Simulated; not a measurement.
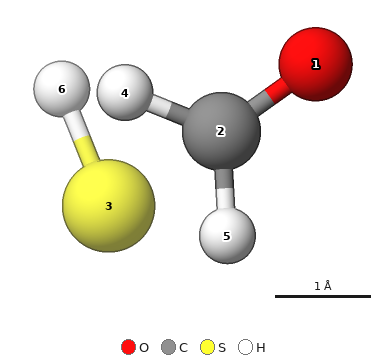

Figure 1. The structure as given in the input (ball-and-stick view, seen at a tilt; atoms are numbered from 1 in the order of the input).

**CH$_{3}$OS (charge −1): single-point calculation**

CH$_{3}$OS, charge −1, computed with RHF-CCSD(T), frozen core/def2-TZVPPD.

The geometry comes from this level: PBE0-D4/def2-TZVPD.

Input:
```yaml
crystal:
  periodic: [false, false, false]
  atoms:
    - {symbol: O, position_ang: [0.628081, -0.260817, -1.669761]}
    - {symbol: C, position_ang: [0.127004, -0.646019, -0.628247]}
    - {symbol: S, position_ang: [-0.891296, 1.165342, 1.112097]}
    - {symbol: H, position_ang: [0.723722, -0.853271, 0.275541]}
    - {symbol: H, position_ang: [-0.921158, -0.986063, -0.568330]}
    - {symbol: H, position_ang: [0.333645, 1.580828, 1.478701]}
basis:
  gaussian: {orbitals: "def2-TZVPPD.json"}
total_charge: -1
correlation: {method: ccsd_t}
```

Machine: 2 threads of Arm Neoverse V2, 23 GiB of memory available, shared host.

Command:
```bash
dft run in.yaml --threads 2 --pin off --events-out ev --progress --plain --max-ram 4352MiB
```

Log:
```
Functional definition: HF
  name "HF"
  cite "Fock, Z. Phys. 61, 126 (1930) doi:10.1007/BF01340294"
  parent pbe
  exchange = exact_x
  correlation = 0
1039 factors; integrals over basis functions are off by at most 7.2e-4 eV
mean field evaluation 1: about -13931.9409 eV, gradient 2.5e1 eV
mean field evaluation 2: about -13932.0290 eV, gradient 2.5e1 eV
mean field evaluation 4: about -13933.8835 eV, gradient 3.4e0 eV
mean field evaluation 8: about -13933.9297 eV, gradient 3.6e-1 eV
mean field evaluation 16: about -13931.9404 eV, gradient 2.5e1 eV
mean field -13933.93102818 eV, -512.0625205280 hartree, gradient 1.9e-6 eV, S^2 0.000000; 0 other end points of the search recorded, 0 dependent functions left out
7 core orbitals not correlated: weight in the atoms' cores, before any rotation towards them, 1.000 or more for the frozen orbitals, at most 0.000 for the correlated occupied ones
reference -13933.93102818 eV, -512.0625205280 hartree; 10, 10 occupied and 162, 162 virtual orbitals, 1039 factors
second order -16.41491533 eV of doubles, -0.00000000 eV of singles
cycle   1  -16.55125705 eV  change   -1.4e-1 eV  update   1.1e-1
cycle   2  -16.99554604 eV  change   -4.4e-1 eV  update   3.5e-2
cycle   3  -17.12546209 eV  change   -1.3e-1 eV  update   2.0e-2
cycle   4  -17.11278492 eV  change    1.3e-2 eV  update   5.4e-3
cycle   5  -17.11017618 eV  change    2.6e-3 eV  update   2.7e-3
cycle   6  -17.11110284 eV  change   -9.3e-4 eV  update   9.0e-4
cycle   7  -17.11077994 eV  change    3.2e-4 eV  update   4.1e-4
cycle   8  -17.11064023 eV  change    1.4e-4 eV  update   1.5e-4
cycle   9  -17.11070592 eV  change   -6.6e-5 eV  update   8.7e-5
cycle  10  -17.11070116 eV  change    4.8e-6 eV  update   3.5e-5
cycle  11  -17.11068347 eV  change    1.8e-5 eV  update   1.5e-5
```

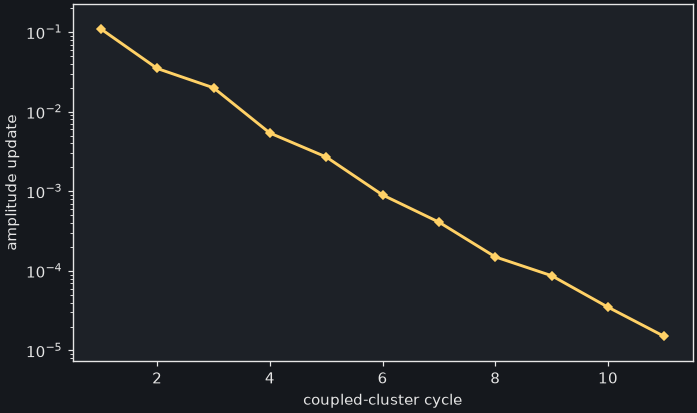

Figure 2. Convergence of the coupled-cluster equations: amplitude update against the coupled-cluster cycle. The residual falls at every step.

```
perturbative correction -0.78406031 eV, -0.0288136848 hartree
Total energy: -13951.82577196 eV, -512.7201402325 hartree
```

Key numbers:

| quantity | value |
| --- | --- |
| outcome | converged |
| total energy | −13951.8258 eV |
| mean-field energy | −13933.9310 eV |
| CCSD correlation | −17.1107 eV |
| (T) correction | −0.7841 eV |
| T1 diagnostic | 0.017 |
| SCF solution under orbital rotations | stable |
| wall time | 28 s (CPU time 55 s) |
| peak memory | 1.7 GiB |
